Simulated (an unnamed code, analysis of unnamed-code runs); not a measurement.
# SiO2 (P3_221):H_O, thermodynamic levels from a 72-atom cell

Aim: at which Fermi levels does H_O in SiO2 (P3_221) change its charge? The model is a cell of 72 host atoms with 1 O taken out and 1 H put in.

Main program and level: unnamed code; place-levels on PBE runs: charge-transition levels and formation energies with image-charge correction and potential alignment at the atomic sites; PAW set soft_1.

### Step 1. The structure

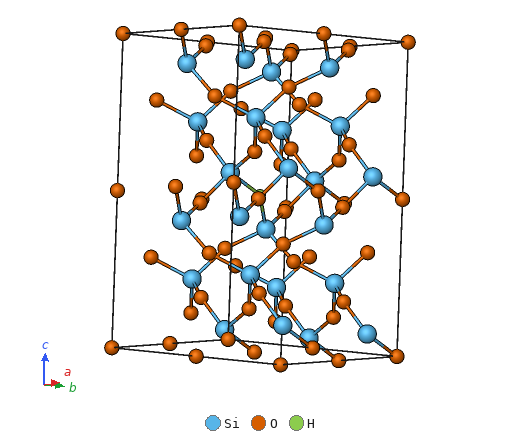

The starting structure, seen slightly off an axis (silicon blue, oxygen orange, hydrogen green). Bonds to atoms that aren't drawn are left out. H lies hidden behind other atoms in this view. Some periodic images of atoms are drawn too.

The cell holds 72 atoms: 24 Si, 47 O and 1 H. Cell: a = 10.042 Å, b = 10.042 Å, c = 11.019 Å, α = 90.0°, β = 90.0°, γ = 120.0°. It derives from SiO2 (space group P3_221). Nearest the centre at fractional (0.293, 0.421, 0.436): H5 at 0.00 Å, Si11 at 1.63 Å, Si21 at 1.63 Å, O17 at 2.63 Å, O27 at 2.65 Å, O25 at 2.65 Å, O7 at 2.65 Å, O4 at 2.68 Å.

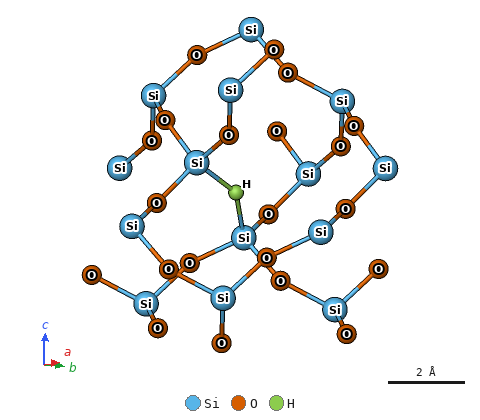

The atoms within 5 Å of the centre.

Screening for the image-charge correction: ε∞ = (2.49, 2.49, 2.52), ε0 = (4.63, 4.63, 4.85), from a response run on this crystal (DFPT, PBEsol) at that run's own cell.

The cell's shortest repeat is 10.0 Å.

### Step 2. Charge states

Levels follow from differences of total energies between charge states, each relaxed by itself.

Each atom starts 0.05 Å or so off its site in a random direction. Forces are taken at the zone centre alone. The cell holds 1 electron fewer than the neutral one, with a uniform background that keeps it neutral on the whole.

The sampling was tested on the host first: at the k-points planned (1x1x1 Gamma-centred) its energy lies 0.001 eV an atom from the dense-mesh value, under the bound of 0.02 eV set for this test; that bounds the host's error, not the defect's.

One state's input; the others differ in charge, spin, start and seed, and in occupations where the table says so.

qp1.relax_smeared/input.yaml reads:

```yaml
crystal:
  lattice:
    - [10.04163817, 0.0, 0.0]
    - [-5.02081909, 8.69631375, 0.0]
    - [0.0, 0.0, 11.01854852]
  atoms:
    - { symbol: Si, position: [0.0, 0.23823734, 0.16666667] }
    - { symbol: Si, position: [0.26176266, 0.26176266, 0.0] }
[... 1 atom line left out ...]
    - { symbol: O, position: [0.07929005, 0.3720686, 0.26942524] }
    - { symbol: H, position: [0.29277855, 0.42070995, 0.43609191] }
[... 1 atom line left out ...]
    - { symbol: O, position: [0.20722145, 0.1279314, 0.39724142] }
[... 2 atom lines left out ...]
    - { symbol: Si, position: [0.0, 0.23823734, 0.66666667] }
    - { symbol: Si, position: [0.26176266, 0.26176266, 0.5] }
[... 3 atom lines left out ...]
    - { symbol: O, position: [0.1279314, 0.20722145, 0.60275858] }
[... 1 atom line left out ...]
    - { symbol: O, position: [0.42070995, 0.29277855, 0.56390809] }
[... 3 atom lines left out ...]
    - { symbol: Si, position: [0.23823734, 0.5, 0.33333333] }
[... 3 atom lines left out ...]
    - { symbol: O, position: [0.20722145, 0.6279314, 0.39724142] }
[... 1 atom line left out ...]
    - { symbol: O, position: [0.3720686, 0.57929005, 0.23057476] }
[... 1 atom line left out ...]
    - { symbol: Si, position: [0.26176266, 0.76176266, 0.5] }
[... 5 atom lines left out ...]
    - { symbol: O, position: [0.42070995, 0.79277855, 0.56390809] }
    - { symbol: O, position: [0.3720686, 0.57929005, 0.73057476] }
[... 3 atom lines left out ...]
    - { symbol: O, position: [0.57929005, 0.3720686, 0.26942524] }
[... 12 atom lines left out ...]
    - { symbol: O, position: [0.92070995, 0.29277855, 0.56390809] }
[... 1 atom line left out ...]
    - { symbol: Si, position: [0.5, 0.73823734, 0.16666667] }
[... 5 atom lines left out ...]
    - { symbol: O, position: [0.70722145, 0.6279314, 0.39724142] }
[... 2 atom lines left out ...]
    - { symbol: Si, position: [0.5, 0.73823734, 0.66666667] }
[... 4 atom lines left out ...]
    - { symbol: O, position: [0.6279314, 0.70722145, 0.60275858] }
[... 2 atom lines left out ...]
    - { symbol: O, position: [0.8720686, 0.57929005, 0.73057476] }
  host:
    repeats: [2, 2, 2]
    atoms:
      - { symbol: Si, position: [0.0, 0.47647467, 0.33333333] }
      - { symbol: Si, position: [0.52352533, 0.52352533, 0.0] }
      # ... 7 more atoms of the perfect host
total_charge: 1
basis:
  ecutwfc: 420
  xc_grid: 2
hamiltonian:
  xc: pbe
  pseudopotentials: { kind: paw, paw: { folder: soft_1 } }
kpoints:
  mp_grid: { grid: [1, 1, 1] }
scf:
  occupations: { method: fermi_dirac, width: 0.01 }
  max_iter: 100
output:
  forces: true
  charged_corrections:
    epsilon: [2.49, 2.49, 2.52]
    static_epsilon: [4.63, 4.63, 4.85]
    defect_position: [0.292779, 0.42071, 0.436092]
relax:
  f_tol: 0.01
  max_steps: 80
  random_displacement: { amplitude: 0.05, seed: 2070 }
checkpoint:
  write: "../qp1.relax_smeared.run"
  compress: false
  write_wavefunctions: true
  write_every: 100000
```

Command:

```console
$ dft run input.yaml --threads 4 --pin off --max-ram 7536MiB --backend cpu --events-out ev --progress --plain --runs-dir out
```

The run of this state that the levels use, under PBE:

qp1.point/input.yaml reads:

```yaml
crystal:
  checkpoint: "../qp1.relax_smeared.run"
  host: checkpoint
total_charge: 1
basis:
  ecutwfc: 420
  xc_grid: 2
hamiltonian:
  xc: pbe
  pseudopotentials: { kind: paw, paw: { folder: soft_1 } }
kpoints:
  mp_grid: { grid: [1, 1, 1] }
scf:
  occupations: { method: fermi_dirac, width: 0.01 }
  max_iter: 100
output:
  forces: true
  eigenvalues: true
  charged_corrections:
    epsilon: [2.49, 2.49, 2.52]
    static_epsilon: [4.63, 4.63, 4.85]
    defect_position: [0.292779, 0.42071, 0.436092]
  eigenstates: { localisation: true }
  populations: true
  band_densities: [{ bands: [v1, v1] }, { bands: [c1, c1] }]
  write_density: true
  write_potential: true
  volumetric_format: npy
checkpoint:
  read: "../qp1.relax_smeared.run"
  write: "../qp1.point.run"
  compress: false
  write_wavefunctions: false
  write_every: 100000
```

Relaxations under PBE at the zone centre alone; times on 4 threads of Arm Neoverse V1, shared host:

```tsv
charge	moment (μB)	occupations	outcome	steps	largest displacement against the far atoms (Å)	time
0	1	fermi-dirac	converged	11	0.29	1.9 min
+1	0	fermi-dirac	converged	9	0.29	48 s
```

Single points under PBE at the zone centre alone; times on 4 threads of Arm Neoverse V1, shared host:

```tsv
charge	moment (μB)	occupations	outcome	time
0	1	fermi-dirac	converged	17 s
+1	0	fermi-dirac	converged	5.5 s
```

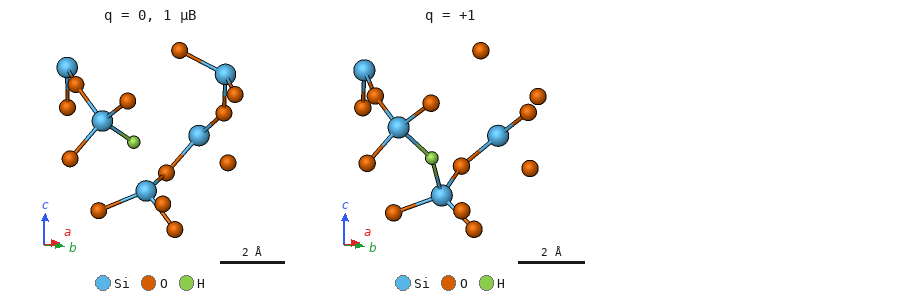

The structures near the centre after relaxation with PBE, by charge. Bonds to atoms that aren't drawn are left out.

Distances (Å) from H5 to the nearest atoms after relaxation with PBE:

```tsv
charge	moment (μB)	1.	2.	3.	4.	5.	6.
0	1	Si 1.51	Si 2.09	O 2.51	O 2.56	O 2.57	O 2.95
+1	0	Si 1.66	Si 1.69	O 2.53	O 2.54	O 2.56	O 2.56
```

### Step 3. place-levels, PBE

A charged cell interacts with its images and the background, and its potential has another zero than the host's. place-levels removes the first by a point-charge model, screened by the static dielectric constant since the ions have relaxed around the charge, and the second by comparing potentials at atoms far from the defect.

The host is a run of the defect-free crystal in the same cutoffs, grids and k-points, so that basis and sampling errors cancel in part in the differences. Its band edges come from a run of the primitive cell that searches the zone for them. The host is run in a cell of 18 atoms on a matching mesh. Chemical potentials are energies per atom of O (O2 molecule) and H (H2 molecule), run with the same functional and cutoff.

levels.point.yaml reads:

```yaml
host:
  run: host.point.run
  levels_from: { run: edges.point.run }
states: [q0_M1.point.run, qp1.point.run]
geometry_from:
  q0_M1.point.run: q0_M1.relax_smeared.run
  qp1.point.run: qp1.relax_smeared.run
  host.point.run: host.relax.run
chemical_potentials:
  O:
    energy: -564.975157
    dataset: <sha256 of the dataset>
  H:
    energy: -15.871965
    dataset: "<sha256 of the dataset>"
epsilon: [2.49, 2.49, 2.52]
static_epsilon: [4.63, 4.63, 4.85]
vertical:
  - { from: qp1.point.run, to: qp1.point_neutral.run }
```

Command:

```console
$ dft place-levels levels.point.yaml -- --threads 4 --pin off --max-ram 7536MiB
```

Numbers of over 12 decimals in the logs are rounded to 6 here.

The program printed:

```text
[... repeated set-up lines and file paths are left out, and long positions are rounded to six places ...]
(+1/0) 3.577 eV above the valence edge, 2.107 eV under the conduction edge
formation energy of charge +1: +2.965 eV with the Fermi level at the valence edge
formation energy of charge 0: +6.542 eV with the Fermi level at the valence edge
vertical +1 to 0: no energy, since no alignment is typed
  the change from vertical[0].from (qp1.point.run) to vertical[0].to (qp1.point_neutral.run): by its potential at epsilon [2.49, 2.49, 2.52] it stands at 0.268 0.394 0.403, with an rms radius of about 2.3 Å (0.9 1.4 1.5 Å across the planes of the cell's [...]
  edges by pbe of host.levels_from (edges.point.run), its mesh sampled to repeats of 27.55 Å (the valence edge +0.013 eV and the conduction edge -0.000 eV from those of the host's own run), gap 5.684 eV; the host is sampled to repeats of 10.04 Å
  the defect's cells are sampled to repeats of 10.04 Å, like sampling
  charge +1: -42027.9764 eV with its correction of +0.325 eV, at epsilon [4.63, 4.63, 4.85], aligned at sites: -0.1154 eV, mean over 36 atomic sites at or beyond 5.02 Å from the defect at [0.2928, 0.4207, 0.4361], with +0.000070 for the charge's moments and [...]
  charge 0: +0.000 eV for its dipole among its images, +0.000 omitted
  of states[1] (qp1.point.run): its only k-point is the zone centre, where a defect's energies can be off by tenths of an eV or more: see "From the zone centre to a mesh" in the quickstart; [...]
  of states[0] (q0_M1.point.run): its only k-point is the zone centre, where a defect's energies can be off by tenths of an eV or more: see "From the zone centre to a mesh" in the quickstart; [...]
  of vertical[0].from (qp1.point.run): its only k-point is the zone centre, where a defect's energies can be off by tenths of an eV or more: see "From the zone centre to a mesh" in the quickstart; [...]
  vertical[0].to (qp1.point_neutral.run): levels filled in part (TS 0.004 eV): its energy is of no whole electron's
  of vertical[0].to (qp1.point_neutral.run): its only k-point is the zone centre, where a defect's energies can be off by tenths of an eV or more: see "From the zone centre to a mesh" in the quickstart; [...]
```

Wall time 0.23 s (4 threads of Arm Neoverse V1, shared host).

Levels between the charges placed, in eV above the valence top:

```tsv
	gap (eV)	(+1/0)
PBE	5.68	3.58
```

Corrections by state:

```tsv
charge	moment (μB)	image terms and alignment (eV)	band filling (eV)	ε used	over the lowest of its charge, as the program ranks them, band filling apart (eV)
+1	0.0	0.325	-	principal values (4.63, 4.63, 4.85)	0.000
0	1.0	0.000	-	-	0.000
```

The charged structures listed were also run neutral, and place-levels reads from each pair, by the potential or the spins, how wide the charge is by which they differ; that can be the carrier of either run.

```tsv
charge	rms radius (Å)	spread where it is widest against the cell (Å)	wide from (Å)	reading
+1	2.3	1.45	1.51	narrow
```

The neutral runs of these pairs need not share the spin of the lowest neutral state, and very wide values only mean spread over the cell.

From the program's caveats on the states, each cut to its opening words:

- charge +1, 0 (1 μB): its only k-point is the zone centre, where a defect's energies can be off by tenths of an eV or more
- charge +1: its displacements don't fall off away from the defect: farther atoms stand 0.03 Å off the host's places
- charge 0 (1 μB): its displacements don't fall off away from the defect: farther atoms stand 0.033 Å off the host's places
- charge 0 (1 μB): flagged: stability check not made

The host's formation energy from the elements is -2.776 eV per atom; it sets how far the chemical potentials can move.

Limit set by the element alone; other compounds of these elements are not counted. Chemical potentials from the elements' reference states: O 0.00 eV, Si -8.33 eV, H 0.00 eV. Formation energy by charge state (O-rich; gap 5.68 eV):

```tsv
charge	at valence top (eV)	at conduction bottom (eV)	correction included (eV)
+1	2.96	8.65	0.33
0	6.54	6.54	0.00
```

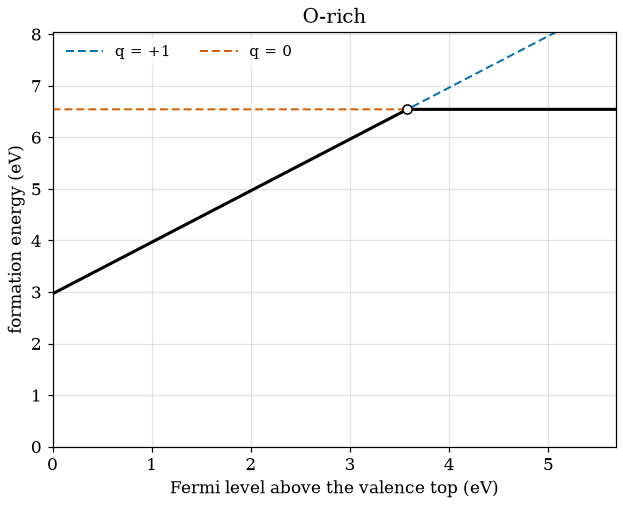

Formation energy against Fermi level; the thick line follows the lowest charge state and circles mark the transition levels.

Limit set by the element alone; other compounds of these elements are not counted. Chemical potentials from the elements' reference states: Si 0.00 eV, O -4.16 eV, H 0.00 eV. Formation energy by charge state (Si-rich; gap 5.68 eV):

```tsv
charge	at valence top (eV)	at conduction bottom (eV)	correction included (eV)
+1	-1.20	4.49	0.33
0	2.38	2.38	0.00
```

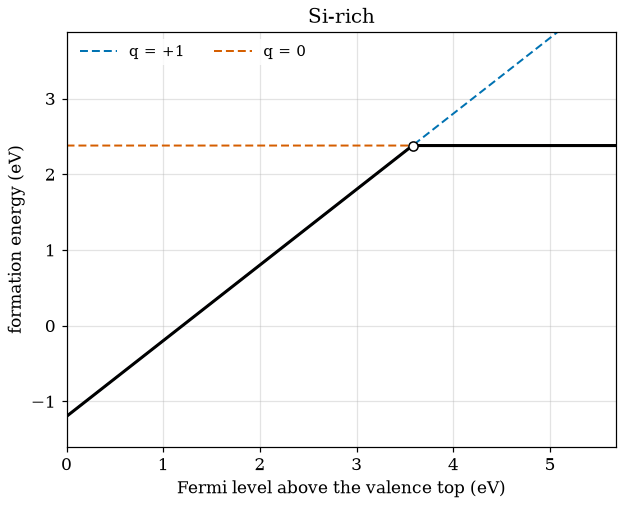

Formation energy against Fermi level; the thick line follows the lowest charge state and circles mark the transition levels.

The charge transition levels (eV, zero at the valence-band top of the host):

```tsv
	conduction bottom	valence top
H_O	5.68	0.00
```

```tsv
	level	energy (eV)
H_O	(+1/0)	3.58
```

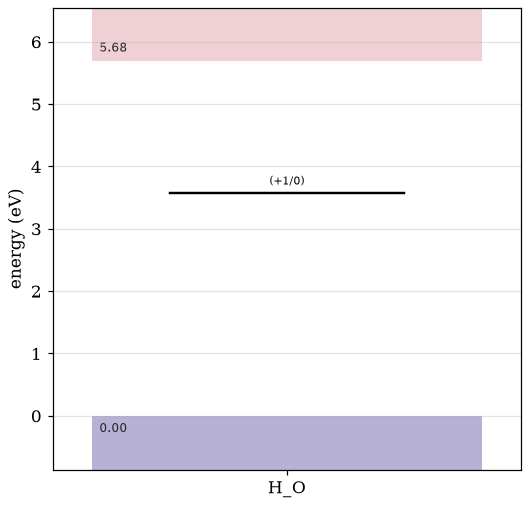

Charge transition levels. Shaded: valence and conduction bands.

### Step 4. Outcome

| Quantity | Value |
| --- | --- |
| gap of the host | 5.68 eV (PBE) |
| level (plus 1/0) | 3.58 eV above the valence top |
| lowest of the charges placed, just above the valence top (0.02 eV) | +1 |
| lowest of the charges placed, just below the conduction bottom (0.02 eV) | 0 |
| lowest formation energy at mid-gap of the charges run, O-rich | 5.81 eV |
| lowest formation energy at mid-gap of the charges run, Si-rich | 1.64 eV |

**Reading.** Of the charges placed (0 and +1), the lowest changes at 3.58 eV (+1/0) above the valence top, in a gap of 5.68 eV. Charges above +1 and below 0 were not placed, so these runs say nothing of levels that involve them. States placed: +1 at 0 μB; 0 at 1 μB. Other spin states or structures, where not listed, weren't placed. H is taken at its element; compounds, which aren't counted here, bound the chemical potentials and would shift these formation energies. Keep in mind: sampling at the zone centre alone can move energies of charged and open-shell states by tenths of an eV or more in cells of this size; PBE makes the gap too small and tends to spread out bound carriers; where a gas molecule sets a chemical potential or the host's formation energy, its binding is uncorrected.

[Logs are printed without paths, hosts, clocks, repeated set-up lines and the standing remarks that a program may print on its own settings, such as how far it seeks lower states.]

[Hosts, paths, dates, database ids (printed as entryN), source tags and the programs' standing remarks are cut or masked in the printed files.]

[Where a table of states has a column of steps, it counts the stored structures, which are thinned; the runs took as many ionic steps or more.]

[A defect's name tells the site on which it was built; relaxed atoms can leave that site.]

[For some hosts the program warned that the k-mesh of the response run may be too coarse for force constants and the static dielectric constant; such warnings are not shown here.]
